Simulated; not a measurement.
# Pt: geometry relaxation (part 1 of 2)

Pt (slab, 3 atoms in the cell), computed with DFT PBEsol, scalar-relativistic, plane waves, PAW, PAW set soft_1, no spin polarisation.

The structure derives from an entry of the Crystallography Open Database. The input holds or restrains some coordinates. Forces given for the steps count only the free coordinates. Figures and captions count atoms from 1; the log counts them from 0 in places.

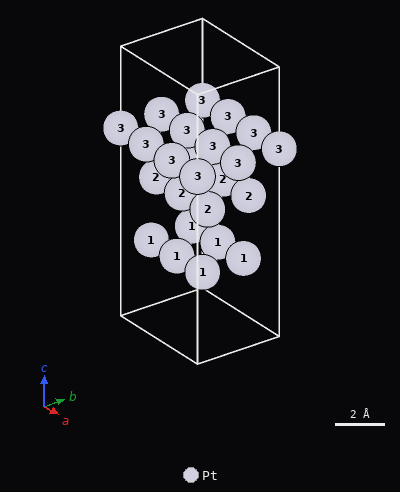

Fig. 1: The input geometry (spheres-only view of the 3 × 2 repeat of the cell, with the vacuum cut short, seen slightly off an axis; atoms are numbered from 1 in the order of the input). An atom can appear more than once, as a periodic image.

Results in brief:

```json
{"quantity": "outcome", "value": "converged under the restraints of the input"}
{"quantity": "electrons treated", "value": "54"}
{"quantity": "free energy", "value": "−37154.5998 eV"}
{"quantity": "work function, top face", "value": "5.93 eV"}
{"quantity": "work function, bottom face", "value": "5.93 eV"}
{"quantity": "Fermi energy", "value": "4.719 eV"}
{"quantity": "gap on the k-point mesh", "value": "none (metallic)"}
{"quantity": "final volume", "value": "123.13 Å³"}
{"quantity": "work function (upper face)", "value": "5.93 eV"}
{"quantity": "largest force (length of the vector) at the end, held atoms and coordinates included", "value": "0.003 eV/Å"}
{"quantity": "hardware", "value": "1 thread of Arm Neoverse V1, 24 GiB of memory available, shared host"}
{"quantity": "wall time", "value": "39 s"}
{"quantity": "peak memory", "value": "0.35 GiB"}
```

Remarks:

The program warns: the PAW datasets were made with another functional. Spin–orbit coupling is left out, which matters for Pt.

Input file:
```yaml
crystal:
  lattice:
    - [2.7704032192, 0.0, 0.0]
    - [-1.3852016096, 2.3992395665, 0.0]
    - [0.0, 0.0, 18.5240495125]
  atoms:
    - { symbol: Pt, position: [0.6666666667, 0.3333333333, 0.3778871351] }
    - { symbol: Pt, position: [0.3333333333, 0.6666666667, 0.5] }
    - { symbol: Pt, position: [0.0, 0.0, 0.6221128649] }
basis:
  ecutwfc: 420
kpoints:
  mp_grid: { grid: [12, 12, 1] }
hamiltonian:
  xc: pbesol
  pseudopotentials: { kind: paw, paw: { folder: soft_1 } }
scf:
  occupations: { method: gaussian, width: 0.1 }
output:
  forces: true
  eigenvalues: true
  write_density: true
  write_potential: true
  elf: true
  volumetric_format: npy
relax:
  adjacent_minimum: "off"
  f_tol: 0.03
  max_steps: 50
  constraints: [{ sites: [0] }]
efield:
  axis: 3
  dipole_correction: true
  ramp_width: 0.04
```

Launch command:
```bash
dft run input.yaml --threads 1 --pin off --max-ram 3072MiB --backend cpu --events-out ev --progress --plain --runs-dir out
```

The program's output:
```
Warning: [file] the record states the generating functional pbe (its physics header spells it `PBE`), which answers neither for hamiltonian.xc's functional nor for the pbesol family's — results may be inconsistent (PPs are generated against a specific XC)
Engine: dft, aarch64-unknown-linux-gnu
Pseudopotentials: kind: paw
Pseudopotential: Pt, paw, valence charge 18, recommended cutoff 420 eV (normal), [file]
Functional definition: PBEsol
  exchange = pbesol_x
  correlation = pbesol_c
Crystal: 3 atoms, lattice volume = 123.127 Å³
Basis set: ecut = 420 eV, 2413 PW (Γ), exchange–correlation on 40×40×250 points (8 copies of the dense FFT grid, shifted against one another)
Bands: 33, of which v1, the nominal top of the filled ones, is band 27 counted from 1 (26 counted from 0)
Symmetry: 6 space group operations
k-points: 19 of 144 (time reversal used)
Non-local potential: Pt, projectors of the file, l = 0: 3, l = 1: 2, l = 2: 2, l = 3: 1
PAW form: soft (Blöchl's): semilocal exchange-correlation on the pseudo side does not see the compensation charge
PAW frozen core: Pt, regenerated for the run's functional, and the local potential with it (the file was generated under x = pbe(κ = 0.804, μ = 0.2195149727645171), c = pbe(β = 0.06672455060314922))
PAW one-centre angular grid: Pt, 590 points (default); XC on 64 Gauss nodes
Initial density: superposition of atomic densities (neutral atoms: chi_scale 0, normalization atom)
Initial wavefunctions: pseudopotential atomic-orbital guess
Functional: x = pbesol(κ = 0.804, μ = 0.12345679012345678), c = pbesol(β = 0.046)
SCF iter   1: F=—  HF=-37155.910127 eV  |F-HF|=—  |Δ(HF+E_count)|=         —  Δρ=6.04e-2  dr2=4.85e0  ethr=3.10e-3  p=-0.000 e·Å  D=-7.37e-14 V/Å  ΔV_dip=0.00 eV  dr2_dipole=1.31e-6  V_vac-E_F(+/−)=4.85/4.85 eV  ⟨swp⟩=7.9  Hψ=2899  notcnv=0
efield: sawtooth ramp at fractional position 0.9800 (placed from the atoms, in the widest stretch of the axis that holds none; the zero of the levels goes with the place), width 0.0400; the density the first Hamiltonian is built on has a dipole p = -0.000 e·Å; the dipole correction subtracts the counter field D = -7.37e-14 V/Å, which shifts the + side's vacuum level by +0.00 eV against the − side's; the planar-averaged density in the ramp window peaks in size at 1.3e-5 e/Å³
preconditioner: auto → LDOS  [metal: Δε(μ)=0.040 eV  Ē_g=7.434 eV  σ=0.100 eV  W_gap=0.23  n_scr=14 (ndim 8)  ℏωp=18.3 eV  f_vac=0.563  D(μ)=3.55/eV (n_scr^D=12)  β→1.0]
SCF iter   2: F=—  HF=-37156.001456 eV  |F-HF|=—  |Δ(HF+E_count)|=   9.13e-2  Δρ=6.05e-2  dr2=4.42e0  ethr=3.10e-3  p=0.001 e·Å  D=1.55e-3 V/Å  ΔV_dip=-0.03 eV  dr2_dipole=2.33e-4  V_vac-E_F(+/−)=7.20/7.23 eV  ⟨swp⟩=3.0  Hψ=1719  notcnv=0  defer=15
SCF iter   3: F=—  HF=-37154.613091 eV  |F-HF|=—  |Δ(HF+E_count)|=    1.39e0  Δρ=6.62e-3  dr2=1.28e-1  ethr=3.10e-3  p=-0.000 e·Å  D=-1.96e-4 V/Å  ΔV_dip=0.00 eV  dr2_dipole=2.91e-6  V_vac-E_F(+/−)=6.02/6.01 eV  ⟨swp⟩=3.0  Hψ=1503  notcnv=0  defer=14
SCF iter   4: F=—  HF=-37154.601395 eV  |F-HF|=—  |Δ(HF+E_count)|=   1.17e-2  Δρ=3.13e-3  dr2=4.51e-2  ethr=2.37e-4  p=0.000 e·Å  D=2.73e-4 V/Å  ΔV_dip=-0.01 eV  dr2_dipole=2.68e-7  V_vac-E_F(+/−)=5.99/5.99 eV  ⟨swp⟩=2.1  Hψ=945  notcnv=0  defer=14
SCF iter   5: F=—  HF=-37154.600364 eV  |F-HF|=—  |Δ(HF+E_count)|=   1.03e-3  Δρ=2.07e-3  dr2=1.07e-2  ethr=8.34e-5  p=-0.001 e·Å  D=-1.06e-3 V/Å  ΔV_dip=0.02 eV  dr2_dipole=4.95e-5  V_vac-E_F(+/−)=5.93/5.91 eV  ⟨swp⟩=2.3  Hψ=904  notcnv=0  defer=14
SCF iter   6: F=—  HF=-37154.598589 eV  |F-HF|=—  |Δ(HF+E_count)|=   1.77e-3  Δρ=6.82e-4  dr2=1.69e-3  ethr=1.98e-5  p=0.000 e·Å  D=2.19e-4 V/Å  ΔV_dip=-0.00 eV  dr2_dipole=1.17e-6  V_vac-E_F(+/−)=5.88/5.88 eV  ⟨swp⟩=2.0  Hψ=954  notcnv=0  defer=14
SCF iter   7: F=—  HF=-37154.598476 eV  |F-HF|=—  |Δ(HF+E_count)|=   1.14e-4  Δρ=1.60e-4  dr2=7.92e-5  ethr=3.14e-6  p=-0.000 e·Å  D=-1.38e-4 V/Å  ΔV_dip=0.00 eV  dr2_dipole=9.68e-7  V_vac-E_F(+/−)=5.90/5.90 eV  ⟨swp⟩=2.3  Hψ=1014  notcnv=0  defer=14
SCF iter   8: F=-37154.598479 eV  HF=-37154.598478 eV  |F-HF|=1.35e-6  |Δ(HF+E_count)|=   2.12e-6  Δρ=5.99e-5  dr2=5.68e-6  ethr=4.17e-8  p=-0.000 e·Å  D=-1.32e-5 V/Å  ΔV_dip=0.00 eV  dr2_dipole=1.25e-8  V_vac-E_F(+/−)=5.91/5.91 eV  ⟨swp⟩=20.7  Hψ=7095  notcnv=0
SCF 1 converged in 8 iterations: F = -37154.598479 eV  dr2 = 5.68e-6
  Residual-converged pass: ⟨swp⟩=1.0  Hψ=703  notcnv=0  max |occ|·‖R‖ = 7.0e-9 eV (tolerance 1.0e-8 eV)  dr2=5.68e-6  dr2_onsite=7.28e-8  max |Δocc| = 1.3e-10
  greatest PAW one-centre occupation: 1.000 electrons in one spin orbital (limit 2), on the Pt atom at site 1 (counted from 0), in its partial waves of l = 0
relax step   1: F+E_penalty+E_count = -37154.59847902 eV  Δ(F+E_penalty+E_count) = +0.000e0 eV  max|allowed force component| = 9.248e-2 eV/Å  Δτ_max = 0.0000 Å  (8 SCF iters, dr2 threshold 2.25e-5 eV, accepted)
Initial density: handed on by an earlier stage of this run
Initial wavefunctions: those handed on with the density
iter 1 solved again at ethr=2.37e-5 eV; its pass at ethr=3.10e-3 eV (dr2=1.28e-2 eV) is discarded
SCF iter   1: F=—  HF=-37154.601770 eV  |F-HF|=—  |Δ(HF+E_count)|=         —  Δρ=3.78e-3  dr2=1.28e-2  ethr=2.37e-5  p=-0.000 e·Å  D=-1.31e-5 V/Å  ΔV_dip=0.00 eV  dr2_dipole=1.91e-4  V_vac-E_F(+/−)=5.94/5.94 eV  ⟨swp⟩=2.1  Hψ=2359  notcnv=0  defer=16
efield: sawtooth ramp at fractional position 0.9800 (handed on by an earlier solve), width 0.0400; the density the first Hamiltonian is built on has a dipole p = -0.000 e·Å; the dipole correction subtracts the counter field D = -1.31e-5 V/Å, which shifts the + side's vacuum level by +0.00 eV against the − side's; the planar-averaged density in the ramp window peaks in size at 8.0e-6 e/Å³
preconditioner: auto → LDOS  [metal: Δε(μ)=0.011 eV  Ē_g=7.587 eV  σ=0.100 eV  W_gap=0.06  n_scr=14 (ndim 8)  ℏωp=18.3 eV  f_vac=0.561  D(μ)=7.62/eV (n_scr^D=96)  β→1.0]
SCF iter   2: F=—  HF=-37154.601194 eV  |F-HF|=—  |Δ(HF+E_count)|=   5.77e-4  Δρ=1.98e-3  dr2=1.34e-2  ethr=2.36e-5  p=0.002 e·Å  D=2.98e-3 V/Å  ΔV_dip=-0.06 eV  dr2_dipole=2.50e-3  V_vac-E_F(+/−)=5.89/5.94 eV  ⟨swp⟩=2.2  Hψ=1096  notcnv=0  defer=16
SCF iter   3: F=—  HF=-37154.598743 eV  |F-HF|=—  |Δ(HF+E_count)|=   2.45e-3  Δρ=6.19e-4  dr2=1.69e-3  ethr=2.36e-5  p=0.000 e·Å  D=3.97e-4 V/Å  ΔV_dip=-0.01 eV  dr2_dipole=3.54e-4  V_vac-E_F(+/−)=5.93/5.94 eV  ⟨swp⟩=2.0  Hψ=931  notcnv=0  defer=16
SCF iter   4: F=—  HF=-37154.598718 eV  |F-HF|=—  |Δ(HF+E_count)|=   2.51e-5  Δρ=3.26e-4  dr2=8.26e-4  ethr=3.13e-6  p=0.000 e·Å  D=3.17e-4 V/Å  ΔV_dip=-0.01 eV  dr2_dipole=8.77e-5  V_vac-E_F(+/−)=5.93/5.93 eV  ⟨swp⟩=2.1  Hψ=891  notcnv=0  defer=16
SCF iter   5: F=—  HF=-37154.598667 eV  |F-HF|=—  |Δ(HF+E_count)|=   5.05e-5  Δρ=2.10e-4  dr2=1.25e-4  ethr=1.53e-6  p=0.000 e·Å  D=1.78e-5 V/Å  ΔV_dip=-0.00 eV  dr2_dipole=8.94e-6  V_vac-E_F(+/−)=5.94/5.94 eV  ⟨swp⟩=2.1  Hψ=869  notcnv=0  defer=16
SCF iter   6: F=—  HF=-37154.598659 eV  |F-HF|=—  |Δ(HF+E_count)|=   8.05e-6  Δρ=9.05e-5  dr2=3.20e-5  ethr=2.31e-7  p=-0.000 e·Å  D=-3.75e-5 V/Å  ΔV_dip=0.00 eV  dr2_dipole=1.27e-9  V_vac-E_F(+/−)=5.94/5.94 eV  ⟨swp⟩=2.1  Hψ=861  notcnv=0  defer=16
SCF iter   7: F=—  HF=-37154.598660 eV  |F-HF|=—  |Δ(HF+E_count)|=   9.59e-7  Δρ=4.33e-5  dr2=1.03e-5  ethr=5.93e-8  p=-0.000 e·Å  D=-6.37e-5 V/Å  ΔV_dip=0.00 eV  dr2_dipole=8.01e-7  V_vac-E_F(+/−)=5.94/5.94 eV  ⟨swp⟩=1.6  Hψ=750  notcnv=0  defer=16
SCF iter   8: F=—  HF=-37154.598660 eV  |F-HF|=—  |Δ(HF+E_count)|=   1.84e-7  Δρ=2.20e-5  dr2=2.72e-6  ethr=1.91e-8  p=-0.000 e·Å  D=-2.71e-5 V/Å  ΔV_dip=0.00 eV  dr2_dipole=5.75e-7  V_vac-E_F(+/−)=5.94/5.94 eV  ⟨swp⟩=1.2  Hψ=633  notcnv=0  defer=16
SCF iter   9: F=—  HF=-37154.598660 eV  |F-HF|=—  |Δ(HF+E_count)|=   1.02e-7  Δρ=8.51e-6  dr2=3.38e-7  ethr=5.05e-9  p=-0.000 e·Å  D=-6.15e-6 V/Å  ΔV_dip=0.00 eV  dr2_dipole=7.11e-8  V_vac-E_F(+/−)=5.94/5.94 eV  ⟨swp⟩=1.4  Hψ=704  notcnv=0  defer=16
SCF iter  10: F=-37154.598660 eV  HF=-37154.598660 eV  |F-HF|=2.82e-8  |Δ(HF+E_count)|=   2.37e-8  Δρ=2.72e-6  dr2=3.93e-8  ethr=1.85e-10  p=-0.000 e·Å  D=-9.52e-7 V/Å  ΔV_dip=0.00 eV  dr2_dipole=8.10e-9  V_vac-E_F(+/−)=5.94/5.94 eV  ⟨swp⟩=16.5  Hψ=5008  notcnv=0
SCF 2 converged in 10 iterations: F = -37154.598660 eV  dr2 = 3.93e-8
relax step   2: F+E_penalty+E_count = -37154.59866044 eV  Δ(F+E_penalty+E_count) = -1.814e-4 eV  max|allowed force component| = 8.502e-2 eV/Å  Δτ_max = 0.0546 Å  (10 SCF iters, accepted)
```
